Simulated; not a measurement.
# CH₆OSeSi: inputs that go wrong

3 inputs were typed for CH₆OSeSi. Each is run as it stands; the log then has to tell whether the result can be used.

Program: an electronic-structure code, Gaussian basis. Level of theory: the settings change from run to run. These are calculated values, not measurements.

## (1) The geometry

The structure was relaxed beforehand with PBE0-D4 in a triple-zeta def2 set.

SMILES `CO[SiH2][SeH]`, 10 atoms, charge 0, spin multiplicity 1.

Atoms are counted from 1 here; the program's logs count them from 0.

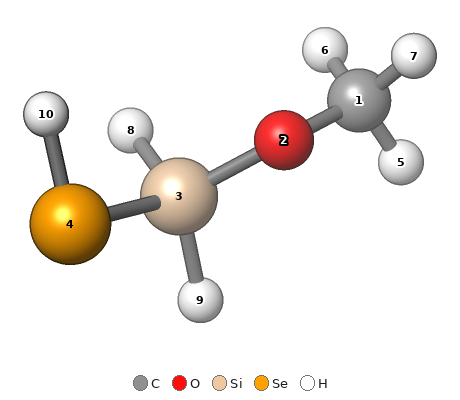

The geometry (carbon grey, oxygen red, silicon light orange, selenium orange, hydrogen white); atoms are numbered from 1 in the order of the file.

## (2) Try 1

Contents of in.yaml:

```yaml
crystal:
  periodic: [false, false, false]
  atoms:
    - {symbol: C, position_ang: [0.459479, 1.568173, 0.455758]}
    - {symbol: O, position_ang: [0.708362, 0.213620, 0.148829]}
    - {symbol: Si, position_ang: [-0.400271, -0.737659, -0.594115]}
    - {symbol: Se, position_ang: [0.296759, -2.888671, -0.578070]}
    - {symbol: H, position_ang: [0.431134, 2.182858, -0.450613]}
    - {symbol: H, position_ang: [-0.487822, 1.693410, 0.993273]}
    - {symbol: H, position_ang: [1.269786, 1.925985, 1.092508]}
    - {symbol: H, position_ang: [-1.706947, -0.591166, 0.101035]}
    - {symbol: H, position_ang: [-0.551887, -0.390809, -2.031487]}
    - {symbol: H, position_ang: [0.064408, -3.026842, 0.865782]}
basis:
  gaussian: {orbitals: def2-SVPD}
magnetization: {spin_polarized: true, initial_magnetization: 1}
hamiltonian: {xc: {name: RPBE}, dispersion: d3bjatm}
```

Command:

```console
$ dft run in.yaml --threads 4 --pin off --events-out ev --progress --plain --max-ram 10444MiB
```

Output:

```text
Error: a molecule whose nuclei and cores have a total charge of 68 cannot have a net charge of 0 together with 1 unpaired electrons
```

Run time: 0.05 s. Hardware: 4 threads of Arm Neoverse V1, shared host.

**Diagnosis.** Refused before any calculation. The number of unpaired electrons doesn't fit the electron count. To mend it, make charge and initial_magnetization agree: an even electron count takes an even number of unpaired electrons.

## (3) Try 2

Contents of in.yaml:

```yaml
crystal:
  periodic: [false, false, false]
  atoms:
    - {symbol: C, position_ang: [0.459479, 1.568173, 0.455758]}
    - {symbol: O, position_ang: [0.708362, 0.213620, 0.148829]}
    - {symbol: Si, position_ang: [-0.400271, -0.737659, -0.594115]}
    - {symbol: Se, position_ang: [0.296759, -2.888671, -0.578070]}
    - {symbol: H, position_ang: [0.431134, 2.182858, -0.450613]}
    - {symbol: H, position_ang: [-0.487822, 1.693410, 0.993273]}
    - {symbol: H, position_ang: [1.269786, 1.925985, 1.092508]}
    - {symbol: H, position_ang: [-1.706947, -0.591166, 0.101035]}
    - {symbol: H, position_ang: [-0.551887, -0.390809, -2.031487]}
    - {symbol: H, position_ang: [0.064408, -3.026842, 0.865782]}
basis:
  gaussian: {orbitals: def2-TZVP}
total_charge: -4
magnetization: {spin_polarized: true, initial_magnetization: 0}
hamiltonian: {xc: {name: rPW86-PBE}}
output: {forces: true}
```

Same command.

Output, shortened:

```text
Functional definition: rPW86-PBE
  name "rPW86-PBE"
  cite "Murray, Lee & Langreth, J. Chem. Theory Comput. 5, 2754 (2009) doi:10.1021/ct900365q"
  cite "Perdew, Burke & Ernzerhof, Phys. Rev. Lett. 77, 3865 (1996) doi:10.1103/PhysRevLett.77.3865"
  parent pbe
[...]
1234 factors; their error is unknown
[...]
mean field -76419.28463483 eV, -2808.3569114785 hartree, gradient 1.0e-5 eV, S^2 0.440920; 10 other end points of the search recorded, 0 dependent functions left out
[...]
reference -76419.28474163 eV, -2808.3569154031 hartree; 36, 36 occupied and 147, 147 virtual orbitals, 1234 factors
Total energy: -76419.28474163 eV, -2808.3569154031 hartree
Atom 0 at     0.459479     1.568173     0.455758 Å, force    -0.341978    -0.885325    -0.429789 eV/Å
Atom 1 at     0.708362     0.213620     0.148829 Å, force     0.886887    -0.273838     0.237186 eV/Å
Atom 2 at    -0.400271    -0.737659    -0.594115 Å, force    -0.964258     0.624220    -0.948196 eV/Å
Atom 3 at     0.296759    -2.888671    -0.578070 Å, force     1.865327    -2.694086    -4.385767 eV/Å
Atom 4 at     0.431134     2.182858    -0.450613 Å, force    -0.019378     1.395101    -0.583936 eV/Å
Atom 5 at    -0.487822     1.693410     0.993273 Å, force    -0.637732     1.082144     0.688218 eV/Å
Atom 6 at     1.269786     1.925985     1.092508 Å, force     1.126624     1.073418     1.097083 eV/Å
Atom 7 at    -1.706947    -0.591166     0.101035 Å, force    -0.667991     0.078341     0.411019 eV/Å
Atom 8 at    -0.551887    -0.390809    -2.031487 Å, force    -0.303192     0.375725    -0.654046 eV/Å
Atom 9 at     0.064408    -3.026842     0.865782 Å, force    -0.944310    -0.775699     4.568228 eV/Å
Dipole moment:     0.088968    -3.173979    -0.901455 e Å
```

It took 34 s on 4 threads of Arm Neoverse V1, shared host; peak memory 0.63 GiB.

What is wrong: It ended without an error, which proves nothing about the input. The charge is far from anything that the molecule holds. It asks for charge -4; the species has 0. Its energy belongs to another ion. Cure: type the charge that the molecule really has.

## (4) Try 3

Contents of in.yaml:

```yaml
crystal:
  periodic: [false, false, false]
  atoms:
    - {symbol: C, position_ang: [0.295904, 0.865632, 0.293508]}
    - {symbol: O, position_ang: [0.391016, 0.117918, 0.082154]}
    - {symbol: Si, position_ang: [-0.220950, -0.407188, -0.327951]}
    - {symbol: Se, position_ang: [0.163811, -1.860304, -0.319095]}
    - {symbol: H, position_ang: [0.237986, 1.405761, -0.290195]}
    - {symbol: H, position_ang: [-0.269278, 1.090556, 0.639668]}
    - {symbol: H, position_ang: [0.817742, 1.240334, 0.703575]}
    - {symbol: H, position_ang: [-1.099274, -0.380711, 0.055771]}
    - {symbol: H, position_ang: [-0.304642, -0.251681, -1.121381]}
    - {symbol: H, position_ang: [0.041479, -1.670817, 0.477912]}
basis:
  gaussian: {orbitals: def2-TZVPP, nuclear_model: gaussian}
magnetization: {spin_polarized: true, initial_magnetization: 2}
hamiltonian: {xc: {name: LC-wPBE}}
```

Same command.

Output, shortened:

```text
Functional definition: LC-wPBE
  name "LC-wPBE"
  cite "Vydrov & Scuseria, J. Chem. Phys. 125, 234109 (2006) doi:10.1063/1.2409292"
  cite "Heyd & Scuseria, J. Chem. Phys. 120, 7274 (2004) doi:10.1063/1.1668634"
  cite "Ernzerhof & Perdew, J. Chem. Phys. 109, 3313 (1998) doi:10.1063/1.476928"
  cite "Perdew, Burke & Ernzerhof, Phys. Rev. Lett. 77, 3865 (1996) doi:10.1103/PhysRevLett.77.3865"
  parent pbe
[...]
1360 factors; their error is unknown
413 factors; integrals over basis functions are off by at most 6.3e-6 eV
[...]
mean field -76247.41455260 eV, -2802.0408024542 hartree, gradient 2.1e-5 eV, S^2 2.005836; 6 other end points of the search recorded, 0 dependent functions left out
reference -76247.41455261 eV, -2802.0408024545 hartree; 35, 33 occupied and 201, 203 virtual orbitals, 1360 factors
Total energy: -76247.41455261 eV, -2802.0408024545 hartree
```

Run time: 19 s. Hardware: 4 threads of Arm Neoverse V1, shared host; peak memory 1.1 GiB.

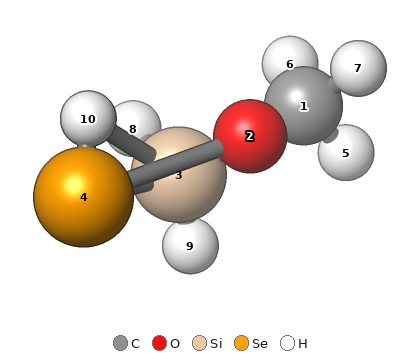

The geometry of this input.

**Diagnosis.** The run converged, but a converged run isn't a right one. The geometry is squeezed well below its size. The shortest distance is 0.70 Å (C1–H6), against 1.09 Å in the relaxed molecule. It also asks for charge 0 and multiplicity 3, another species or state than the molecule above. Its coordinates are also moved off the relaxed structure. Its energy is no property of the relaxed molecule. To mend it, use the relaxed coordinates, and set charge and spin to those of the species named.

## (5) Summary

```csv
try,level,ended,cause,time
1,RPBE/def2-SVPD,refused,the number of unpaired electrons doesn't fit the electron count,0.05 s
2,rPW86-PBE/def2-TZVP,converged,the charge is far from anything that the molecule holds,34 s
3,LC-wPBE/def2-TZVPP,converged,the geometry is squeezed well below its size,19 s
```

In words: 1 refused, 2 converged. A refusal costs next to no computing time. The dangerous case is the input that converges on a wrong geometry, charge, spin, basis or grid: often only a look at the input shows it.
